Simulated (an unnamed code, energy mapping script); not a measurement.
# EuFe2P2: J from the energies of magnetic orders

How strongly do the moments of EuFe2P2 couple under PBE+U (1.5 eV)? The plan is to run several orders and fit a Heisenberg model.

Program: the unnamed code. Level of theory: PBE with U = 1.5 eV on Eu f, ortho-atomic projectors; plane waves, U on orthogonalised atomic orbitals unless named otherwise, collinear spin, no spin–orbit coupling. Results are calculated unless marked as measured.

**Measured values to reproduce.**

For EuFe2P2, ThCr2Si2-type (polycrystal with trace Fe2P), “Magnetic ordering and dense Kondo behaviour in EuFe2P2” (2010, arxiv:1005.0516) gives, by magnetization, Arrott plot: ordering temperature (Curie temperature of Eu sublattice) 29 K [a second transition, possibly helimagnetic, follows at 26 K; earlier report gave 27 K].

### 1. The starting structure

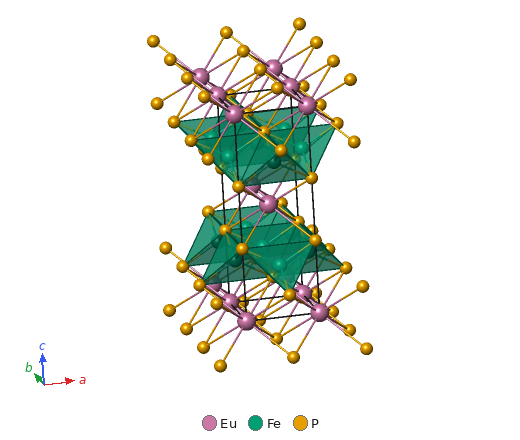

The starting structure, seen from a free direction (europium pink, iron teal, phosphorus orange). 1×2×1 cells are drawn. This picture shows the conventional cell, with its axes. Some periodic images of atoms are drawn too.

The cell comes from a database of computed structures, and need not be the one that the compound takes in experiment.

A Hubbard U penalises fractional filling of the shell. It raises the cost of virtual hops to the neighbours, so couplings that rest on such hops usually weaken.

### 2. Which atoms carry moments

One run in the crystal's own cell, under PBE with U = 4.8 eV on Eu f, ortho-atomic projectors, shows which elements keep a moment. Transition or f elements with 0.3 μB or more enter the spin model; moments induced on other atoms do not.

input.yaml

```yaml
crystal:
  lattice:
    - [-1.887986163, 1.887986163, 5.401146499]
    - [1.887986163, -1.887986163, 5.401146499]
    - [1.887986163, 1.887986163, -5.401146499]
  atoms:
    - { symbol: Eu, position: [0.0, 0.0, 0.0], spin: 7.0 }
    - { symbol: Fe, position: [0.75, 0.25, 0.5], spin: 2.8 }
    - { symbol: Fe, position: [0.25, 0.75, 0.5], spin: 2.8 }
    - { symbol: P, position: [0.65069117, 0.65069117, 0.0] }
    - { symbol: P, position: [0.34930883, 0.34930883, 0.0] }
magnetization:
  spin_polarized: true
kpoints:
  mp_grid: { grid: [11, 11, 11] }
hamiltonian:
  xc: pbe
  hubbard:
    sites: [{ species: Eu, l: f, u_eff: 4.8 }]
    projectors: ortho-atomic
scf:
  occupations: { method: fermi_dirac, width: 0.1 }
output:
  eigenvalues: true
```

Started as:

```sh
> dft run input.yaml --threads 4 --pin off --max-ram 8192MiB --backend cpu --events-out ev --progress --plain --runs-dir out
```

Numbers of over 12 decimals in the logs are rounded to 6 here.

What it wrote:

```text
basis.fft_grid_basis auto: the FFT boxes are laid along the combinations [[1, 0, 1], [0, 1, 1], [0, 0, 1]] of the cell's own vectors, 3.776, 3.776 and 6.025 Å long. The dense box has 27×27×45 points. Along the cell's own vectors, as sized, it would have 45×45×45, 2.78 times as many. Of the 16 symmetry operations that the crystal satisfies within crystal.symmetry.tolerance (time reversal apart; of a slab, those that k [...]
Engine: dft, aarch64-unknown-linux-gnu
Pseudopotentials: kind: paw
Pseudopotential: Eu, paw, valence charge 17, recommended cutoff 420 eV (normal), Eu.paw
Pseudopotential: Fe, paw, valence charge 16, recommended cutoff 420 eV (normal), Fe.paw
Pseudopotential: P, paw, valence charge 5, recommended cutoff 420 eV (normal), P.paw
Functional definition: PBE
  parameter kappa = 0.804
  parameter beta = 0.066725
  exchange = pbe_x(kappa = kappa, mu = beta*pi^2/3)
  correlation = pbe_c(beta = beta)
Crystal: 5 atoms, lattice volume = 77.009 Å³
Basis set: ecut = 420 eV, 1487 PW (Γ), FFT grids on a1+a3, a2+a3, a3
Bands: 43, of which v1, the nominal top of the filled ones, is band 30 counted from 1 (29 counted from 0)
Symmetry: 16 space group operations
Space group: I4/mmm (ITA 139), of the structure as read, at distance tolerance 4.3e-5 Å
Magnetic group: BNS 139.531 (UNI 1191), of the structure as read, at distance tolerance 4.3e-5 Å
k-points: 126 of 1331
Non-local potential: Eu, projectors of the file, l = 0: 3, l = 1: 2, l = 2: 2, l = 3: 3
Non-local potential: Fe, projectors of the file, l = 0: 3, l = 1: 2, l = 2: 3, l = 3: 1
Non-local potential: P, projectors of the file, l = 0: 2, l = 1: 2, l = 2: 2
PAW form: soft (Blöchl's): semilocal exchange-correlation on the pseudo side does not see the compensation charge
PAW one-centre angular grid: Eu, 590 points (default); XC on 64 Gauss nodes
PAW one-centre angular grid: Fe, 590 points (default); XC on 64 Gauss nodes
PAW one-centre angular grid: P, 110 points (default); XC on 64 Gauss nodes
Initial density: superposition of atomic densities (chi_scale 0.1, normalization cell)
Starting moments: Σ|m| = 5.6 μB on 2 of 5 sites
Initial wavefunctions: pseudopotential atomic-orbital guess
Functional: x = pbe(κ = 0.804, μ = 0.219515), c = pbe(β = 0.066725)
SCF iter   1: F=—  HF=-19241.924739 eV  |F-HF|=—  |Δ(HF+E_count)|=         —  Δρ=1.12e-1 (↑6.14e-2 ↓1.12e-1)  dr2=1.05e1  dr2_m=4.75e0  M=9.184 μB ∫|m|=9.597 μB  β_m=0.30  ethr=3.10e-3  ⟨swp⟩=6.5  Hψ=45210  notcnv=0  defer=55
preconditioner: auto → Kerker (q_TF=auto, 2.610 Å⁻¹)  [metal: Δε(μ)=0.002 eV  Ē_g=10.667 eV  σ=0.100 eV  W_gap=0.01  n_scr=24 (ndim 8)  ℏωp=27.1 eV  f_vac=0.000  D(μ)=4.32/eV (n_scr^D=32)]
[...]
SCF iter   6: F=—  HF=-19242.967802 eV  |F-HF|=—  |Δ(HF+E_count)|=   5.54e-5  Δρ=1.05e-4 (↑1.05e-4 ↓9.43e-5)  dr2=2.25e-5  dr2_m=1.09e-6  M=6.935 μB ∫|m|=7.244 μB  β_m=0.75  ethr=9.74e-8  ⟨swp⟩=2.0  Hψ=16531  notcnv=0  defer=7
SCF iter   7: F=—  HF=-19242.967811 eV  |F-HF|=—  |Δ(HF+E_count)|=   8.77e-6  Δρ=7.00e-5 (↑7.00e-5 ↓5.43e-5)  dr2=1.29e-5  dr2_m=1.39e-7  M=6.935 μB ∫|m|=7.243 μB  β_m=0.88  ethr=3.82e-8  ⟨swp⟩=2.1  Hψ=15627  notcnv=0  defer=7
SCF iter   8: F=—  HF=-19242.967811 eV  |F-HF|=—  |Δ(HF+E_count)|=   3.06e-7  Δρ=3.44e-5 (↑3.44e-5 ↓2.86e-5)  dr2=3.10e-6  dr2_m=9.28e-9  M=6.934 μB ∫|m|=7.243 μB  β_m=0.85  ethr=2.19e-8  ⟨swp⟩=1.5  Hψ=11780  notcnv=0  defer=7
SCF iter   9: F=—  HF=-19242.967811 eV  |F-HF|=—  |Δ(HF+E_count)|=   2.45e-7  Δρ=3.89e-6 (↑3.46e-6 ↓3.89e-6)  dr2=4.27e-8  dr2_m=5.51e-10  M=6.934 μB ∫|m|=7.243 μB  β_m=0.93  ethr=5.25e-9  ⟨swp⟩=2.4  Hψ=15377  notcnv=0  defer=7
SCF iter  10: F=-19242.967811 eV  HF=-19242.967811 eV  |F-HF|=7.67e-9  |Δ(HF+E_count)|=   1.07e-9  Δρ=2.31e-6 (↑2.17e-6 ↓2.31e-6)  dr2=1.16e-8  dr2_m=3.79e-10  M=6.934 μB ∫|m|=7.243 μB  ethr=7.23e-11  ⟨swp⟩=3.2  Hψ=37285  notcnv=0
SCF 1 converged in 10 iterations: F = -19242.967811 eV  dr2 = 1.16e-8
[...]
SCF converged after 22 iterations (12 of them in the search for the orbital order of the open f shells)
Magnetization: 6.9342 μB (32.9671 up, 26.0329 down)
Absolute magnetization: 7.2435 μB (∫|ρ↑−ρ↓|, with the PAW one-centre terms)
Spin contamination: 0.1827 ħ² per cell (⟨S²⟩ above its minimum at these occupations)
Per-site moments (μB) at R_I (Å): [(6.858578, 1.289928), (-0.046775, 0.895734), (-0.046775, 0.895734), (-0.020002, 0.895734), (-0.020002, 0.895734)]
Free energy (F): -19242.967811 eV
Harris-Foulkes:  -19242.967811 eV  (|F-HF|=7.67e-9)
Internal energy: -19242.881829 eV  (E = F + TS)
E sigma→0 (E₀):  -19242.924820 eV
Entropy (-TS):   -0.085982 eV (-17.196 meV/atom)
Fermi energy:    14.697967 eV
--- Per-component energies (eV) ---
  E_band       = -421.165256
  E_kinetic    = 1219.826293
  E_local      = -7811.249142  (includes V_loc(G=0)·N_el)
  E_nonlocal   = 969.833215
  E_hartree    = 3344.115806
  E_xc         = -545.014834
  E_vxc        = -640.214661  (∫ρ·V_xc dr)
  E_hubbard    = 0.306488  (on-site DFT+U / exact-exchange correction)
  E_vhub       = -15.953657  (the Hubbard potential's part of the band-sum identity)
  E_paw        = -10257.144607  (= ΣΔE_a)
  E_vpaw       = -831.640830  (= ΣTr[D̂ρ^β])
  E_aug_tail   = 0.001813  (compensation charges beyond the density's cutoff)
  E_ewald      = -6163.556861
  E_smearing   = -0.085982  (= −TS)
  E_closure    = -0.000000  (closes the sum)
  Σ components = -19242.967811   (vs F -19242.967811, Δ=0.00e0)
--- Band table (eV; the first three rows and the last of 252) ---
  k-point 0 ↑: bands = [... 26 lower, 13.4925, 13.4925, 13.8747, 14.2028, 14.2184, 14.4856, 14.4856, 14.8152, ... 9 higher]
  k-point 1 ↑: bands = [... 26 lower, 13.4589, 13.4777, 14.0000, 14.0570, 14.1370, 14.3424, 14.4112, 14.8476, ... 9 higher]
  k-point 2 ↑: bands = [... 26 lower, 13.3926, 13.5072, 13.8645, 13.9446, 14.0208, 14.1398, 14.1621, 14.9101, ... 9 higher]
  k-point 125 ↓: bands = [... 26 lower, 15.4241, 15.6083, 16.7410, 17.5357, 17.8540, 19.1342, 19.7162, 19.7759, ... 9 higher]
Occupation matrices written to <dir>
```

Run time: 45 s. Hardware: 4 threads of Arm Neoverse V2, shared host; peak memory 0.97 GiB; 2.8 min of CPU time.

In the SCF lines HF is the Harris–Foulkes energy and dr2 the Hartree energy of the density residual, in eV; the loop may stop once dr2 is under the threshold and the program's other checks hold. Hψ counts applications of the Hamiltonian.

Spin moment in the sphere by atom:

| atom | spin moment in the sphere (μB) |
| --- | --- |
| Eu1 | 6.86 |
| Fe2 | -0.05 |
| Fe3 | -0.05 |
| P4 | -0.02 |
| P5 | -0.02 |

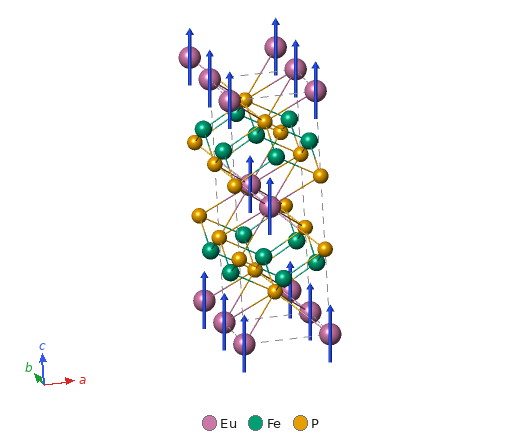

Spin moment in the sphere as arrows, the longest 6.86 μB. Up and down stand for the sign. Arrows give size and sign along the axis of quantisation, drawn up and down the page. 1×2×1 conventional cells are drawn. Some periodic images of atoms are drawn too.

The run ends ferromagnetic; Eu carries the moments.

### 3. One set of occupation matrices for all orders

A corrected shell can settle in several orbital fillings. One parallel run, with an occupation width a fifth wider than the orders use, therefore is to supply the occupation matrices. All orders start from them.

input.yaml

```yaml
crystal:
  lattice:
    - [-1.887986163, 1.887986163, 5.401146499]
    - [1.887986163, -1.887986163, 5.401146499]
    - [1.887986163, 1.887986163, -5.401146499]
  atoms:
    - { symbol: Eu, position: [0.0, 0.0, 0.0], spin: 7.0 }
    - { symbol: Fe, position: [0.75, 0.25, 0.5] }
    - { symbol: Fe, position: [0.25, 0.75, 0.5] }
    - { symbol: P, position: [0.65069117, 0.65069117, 0.0] }
    - { symbol: P, position: [0.34930883, 0.34930883, 0.0] }
magnetization:
  spin_polarized: true
kpoints:
  mp_grid: { grid: [12, 12, 12] }
hamiltonian:
  xc: pbe
  hubbard:
    sites: [{ species: Eu, l: f, u_eff: 1.5 }]
    projectors: ortho-atomic
scf:
  occupations: { method: fermi_dirac, width: 0.12 }
output:
  eigenvalues: true
```

What it wrote:

```text
[...]
Crystal: 5 atoms, lattice volume = 77.009 Å³
Basis set: ecut = 420 eV, 1487 PW (Γ), FFT grids on a1+a3, a2+a3, a3
Bands: 40, of which v1, the nominal top of the filled ones, is band 30 counted from 1 (29 counted from 0)
Symmetry: 16 space group operations
[...]
k-points: 163 of 1728
[...]
Starting moments: Σ|m| = 7 μB on 1 of 5 sites
[...]
SCF iter   1: F=—  HF=-19244.876926 eV  |F-HF|=—  |Δ(HF+E_count)|=         —  Δρ=4.69e-2 (↑4.69e-2 ↓4.52e-2)  dr2=1.44e1  dr2_m=1.67e-1  M=6.525 μB ∫|m|=6.599 μB  β_m=0.30  ethr=3.10e-3  ⟨swp⟩=6.7  Hψ=53551  notcnv=0
[...]
SCF iter  18: F=-19243.295097 eV  HF=-19243.295097 eV  |F-HF|=5.87e-9  |Δ(HF+E_count)|=   8.49e-9  Δρ=1.91e-6 (↑1.91e-6 ↓9.40e-7)  dr2=5.70e-9  dr2_m=3.00e-10  M=6.833 μB ∫|m|=7.138 μB  ethr=2.41e-11  ⟨swp⟩=1.4  Hψ=32377  notcnv=0
SCF 1 converged in 18 iterations: F = -19243.295097 eV  dr2 = 5.70e-9
[...]
SCF converged after 18 iterations
an eigenvalue changed by more than its tolerance at an iteration that met the thresholds in force, so the SCF went on 2 times, its first undamped step at iteration 16: the last check found none over its tolerance
Magnetization: 6.8335 μB (32.9167 up, 26.0833 down)
Absolute magnetization: 7.1387 μB (∫|ρ↑−ρ↓|, with the PAW one-centre terms)
[...]
Per-site moments (μB) at R_I (Å): [(6.736939, 1.289928), (-0.045745, 0.895734), (-0.045745, 0.895734), (-0.020078, 0.895734), (-0.020078, 0.895734)]
Free energy (F): -19243.295097 eV
[...]
Internal energy: -19243.128760 eV  (E = F + TS)
E sigma→0 (E₀):  -19243.211928 eV
Entropy (-TS):   -0.166336 eV (-33.267 meV/atom)
Fermi energy:    14.774032 eV
[...]
--- Band table (eV; the first three rows and the last of 326) ---
  k-point 0 ↑: bands = [... 26 lower, 14.1436, 14.1965, 14.1965, 14.2340, 14.4944, 14.5157, 14.5157, 14.7269, ... 6 higher]
  k-point 1 ↑: bands = [... 26 lower, 14.0816, 14.1516, 14.2527, 14.2685, 14.3257, 14.4090, 14.5330, 14.7554, ... 6 higher]
  k-point 2 ↑: bands = [... 26 lower, 14.0842, 14.1586, 14.1655, 14.2308, 14.2326, 14.3811, 14.4007, 14.8403, ... 6 higher]
  k-point 162 ↓: bands = [... 26 lower, 15.3542, 15.6779, 16.5478, 17.8566, 17.8566, 18.9625, 19.0159, 19.7077, ... 6 higher]
Occupation matrices written to <dir>
```

Run time: 34 s. Hardware: 4 threads; peak memory 1.1 GiB.

This step gave:

```yaml
final_state: ferromagnetic
electrons_in_the_corrected_shells: 6.781 e
largest_moment: 6.737 μB
```

### 4. Run 1 (parallel; cell A, 10 atoms)

The parallel order is the zero of energy for this cell and mesh.

input.yaml

```yaml
crystal:
  lattice:
    - [3.775972326, 0.0, 0.0]
    - [-1.887986163, 1.887986163, 5.401146499]
    - [0.0, -7.551944652, 0.0]
  atoms:
    - { symbol: Eu, position: [0.0, 0.0, 0.5], spin: 7.0 }
    - { symbol: Eu, position: [0.0, 0.0, 0.0], spin: 7.0 }
    - { symbol: Fe, position: [0.25, 0.5, 0.375] }
    - { symbol: Fe, position: [0.25, 0.5, 0.875] }
    - { symbol: Fe, position: [0.75, 0.5, 0.625] }
    - { symbol: Fe, position: [0.75, 0.5, 0.125] }
    - { symbol: P, position: [0.65069117, 0.30138234, 0.825345585] }
    - { symbol: P, position: [0.65069117, 0.30138234, 0.325345585] }
    - { symbol: P, position: [0.34930883, 0.69861766, 0.674654415] }
    - { symbol: P, position: [0.34930883, 0.69861766, 0.174654415] }
magnetization:
  spin_polarized: true
kpoints:
  mp_grid: { grid: [9, 9, 5] }
hamiltonian:
  xc: pbe
  hubbard:
    sites:
      - { species: Eu, l: f, u_eff: 1.5 }
      - { site: 0, l: f, u_eff: 1.5, starting_ns: [{ spin: up, occupation_matrix: eu1_major }, { spin: down, occupation_matrix: eu1_minor }] }
      - { site: 1, l: f, u_eff: 1.5, starting_ns: [{ spin: up, occupation_matrix: eu1_major }, { spin: down, occupation_matrix: eu1_minor }] }
    projectors: ortho-atomic
    occupation_matrices:
      eu1_major:
        matrix:
          - [0.983, 0.0, 0.0, 0.0, 0.0, 0.0, 0.0]
          - [0.0, 0.964, 0.0, 0.0, 0.0, -0.01, 0.0]
          - [0.0, 0.0, 0.964, 0.0, 0.0, 0.0, 0.01]
          - [0.0, 0.0, 0.0, 0.954, 0.0, 0.0, 0.0]
          - [0.0, 0.0, 0.0, 0.0, 0.939, 0.0, 0.0]
          - [0.0, -0.01, 0.0, 0.0, 0.0, 0.976, 0.0]
          - [0.0, 0.0, 0.01, 0.0, 0.0, 0.0, 0.976]
      eu1_minor:
        matrix:
          - [0.004, 0.0, 0.0, 0.0, 0.0, 0.0, 0.0]
          - [0.0, 0.004, 0.0, 0.0, 0.0, 0.001, 0.0]
          - [0.0, 0.0, 0.004, 0.0, 0.0, 0.0, -0.001]
          - [0.0, 0.0, 0.0, 0.004, 0.0, 0.0, 0.0]
          - [0.0, 0.0, 0.0, 0.0, 0.006, 0.0, 0.0]
          - [0.0, 0.001, 0.0, 0.0, 0.0, 0.003, 0.0]
          - [0.0, 0.0, -0.001, 0.0, 0.0, 0.0, 0.003]
scf:
  occupations: { method: fermi_dirac, width: 0.1 }
output:
  eigenvalues: true
  write_density: true
  write_potential: true
  elf: true
  volumetric_format: npy
```

What it wrote:

```text
[...]
Crystal: 10 atoms, lattice volume = 154.019 Å³
Basis set: ecut = 420 eV, 2999 PW (Γ)
Bands: 80, of which v1, the nominal top of the filled ones, is band 59 counted from 1 (58 counted from 0)
Symmetry: 8 space group operations
[...]
k-points: 115 of 405
[...]
Starting moments: Σ|m| = 14 μB on 2 of 10 sites
[...]
SCF iter   1: F=—  HF=-38485.110510 eV  |F-HF|=—  |Δ(HF+E_count)|=         —  Δρ=1.96e-1 (↑1.96e-1 ↓1.81e-1)  dr2=2.26e1  dr2_m=4.78e1  M=13.706 μB ∫|m|=13.973 μB  β_m=1.00  ethr=3.10e-3  ⟨swp⟩=6.9  Hψ=73269  notcnv=0  defer=24
[...]
SCF iter   8: F=—  HF=-38486.337343 eV  |F-HF|=—  |Δ(HF+E_count)|=   2.63e-1  Δρ=8.44e-3 (↑8.44e-3 ↓1.91e-3)  dr2=1.25e-1  dr2_m=2.82e-2  M=13.596 μB ∫|m|=14.126 μB  β_m=0.30  ethr=7.65e-5  ⟨swp⟩=3.0  Hψ=31255  notcnv=0  defer=1637
[...]
spin-set hold released at iteration 8 (site moments contracting): the magnetisation degrees of freedom join the quasi-Newton model from the next iteration; the mixer history was flushed
SCF iter   9: F=—  HF=-38486.449238 eV  |F-HF|=—  |Δ(HF+E_count)|=   1.12e-1  Δρ=7.71e-3 (↑7.71e-3 ↓2.60e-3)  dr2=1.43e-1  dr2_m=1.53e-2  M=13.782 μB ∫|m|=14.344 μB  β_m=0.34  ethr=7.65e-5  ⟨swp⟩=2.7  Hψ=29295  notcnv=0  defer=1635
[...]
SCF iter  18: F=-38486.540930 eV  HF=-38486.540930 eV  |F-HF|=2.79e-8  |Δ(HF+E_count)|=   3.06e-9  Δρ=2.80e-6 (↑2.80e-6 ↓1.46e-6)  dr2=2.86e-8  dr2_m=1.08e-9  M=13.677 μB ∫|m|=14.292 μB  ethr=8.47e-11  ⟨swp⟩=12.6  Hψ=76039  notcnv=0
SCF 1 converged in 18 iterations: F = -38486.540930 eV  dr2 = 2.86e-8
[...]
SCF converged after 18 iterations
Magnetization: 13.6773 μB (65.8387 up, 52.1613 down)
Absolute magnetization: 14.2930 μB (∫|ρ↑−ρ↓|, with the PAW one-centre terms)
[...]
Per-site moments (μB) at R_I (Å): [(6.742126, 1.289928), (6.742126, 1.289928), (-0.045927, 0.895734), (-0.045927, 0.895734), (-0.045927, 0.895734), (-0.045927, 0.895734), (-0.020406, 0.895734), (-0.020406, 0.895734), (-0.020406, 0.895734), (-0.020406, 0.895734)]
Free energy (F): -38486.540930 eV
[...]
Internal energy: -38486.324348 eV  (E = F + TS)
E sigma→0 (E₀):  -38486.432639 eV
Entropy (-TS):   -0.216581 eV (-21.658 meV/atom)
Fermi energy:    14.769157 eV
[...]
--- Specified on-site occupations, and those of the state reported ---
  electrons in the specified blocks: 13.5680 specified, 13.5753 found
  site 0 (l=f) ↑: largest change of an orbital's occupation 0.0020; electrons 6.7560 specified, 6.7616 found; spectral distance 0.0038
[...]
site 1 (l=f) ↓: largest change of an orbital's occupation 0.0006; electrons 0.0280 specified, 0.0260 found; spectral distance 0.0008
[...]
--- Band table (eV; the first three rows and the last of 230) ---
  k-point 0 ↑: bands = [... 55 lower, 14.1753, 14.1788, 14.1804, 14.2241, 14.2242, 14.2357, 14.2575, 14.4622, ... 17 higher]
  k-point 1 ↑: bands = [... 55 lower, 14.1623, 14.1757, 14.1803, 14.1896, 14.2139, 14.2566, 14.2711, 14.3856, ... 17 higher]
  k-point 2 ↑: bands = [... 55 lower, 14.1270, 14.1757, 14.1888, 14.1943, 14.2154, 14.2509, 14.2613, 14.3025, ... 17 higher]
  k-point 114 ↓: bands = [... 55 lower, 15.7670, 15.8286, 15.8903, 16.0343, 16.4079, 18.5603, 18.9132, 19.4051, ... 17 higher]
Occupation matrices written to <dir>
```

Run time: 95 s. Hardware: 4 threads; peak memory 2.4 GiB; 5.9 min of CPU time.

Spin moment in the sphere by atom:

| atom | spin moment in the sphere (μB) |
| --- | --- |
| Eu1 | 6.74 |
| Eu2 | 6.74 |
| Fe3 | -0.05 |
| Fe4 | -0.05 |
| Fe5 | -0.05 |
| Fe6 | -0.05 |
| P7 | -0.02 |
| P8 | -0.02 |
| P9 | -0.02 |
| P10 | -0.02 |

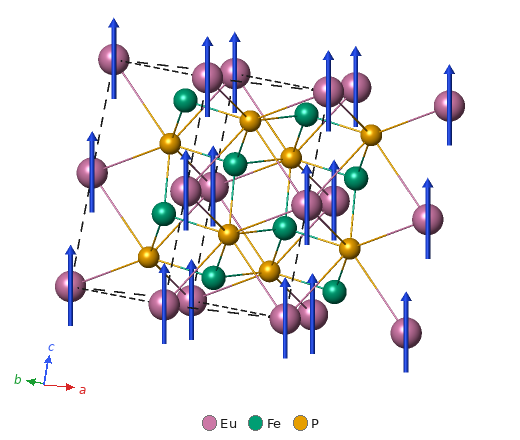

Spin moment in the sphere as arrows, the longest 6.74 μB. Up and down stand for the sign. Arrows give size and sign along the axis of quantisation, drawn up and down the page. 2×1×1 cells are drawn. Some periodic images of atoms are drawn too.

The run ends ferromagnetic.

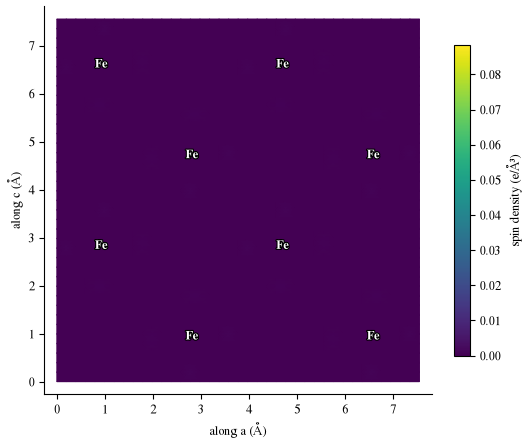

Spin density in the ac plane at fractional y = 0.500, with atoms of Fe within 0.2 Å of it.

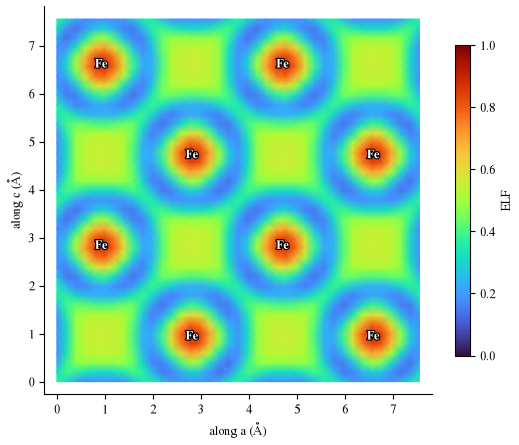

ELF in the ac plane at fractional y = 0.500, with atoms of Fe within 0.2 Å of it. It is the smooth field of the valence electrons, not physical close to the nuclei.

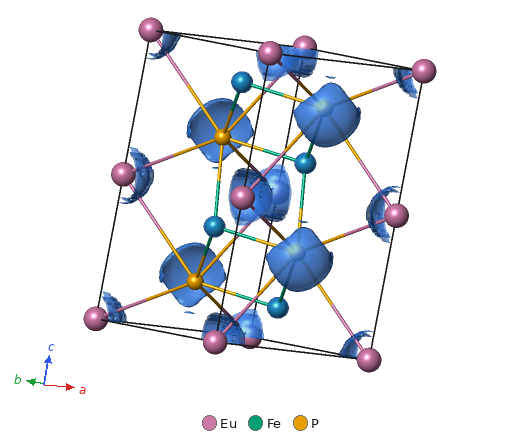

Surface of ELF = 0.79.

(Part 1 of 3 ends here.)

[Logs and program files are shortened in this print: banners, set-up blocks, solver, clock and traceback lines can be left out without a mark of their own.]

[Logs are printed without paths, hosts, clocks, repeated set-up lines and the standing remarks that a program may print on its own settings, such as how far it seeks lower states.]

[Hosts, paths, dates, database ids (printed as entryN), source tags and the programs' standing remarks are cut or masked in the printed files.]

[Where a cell is said to come from a database of computed structures, the database is the Materials Project.]
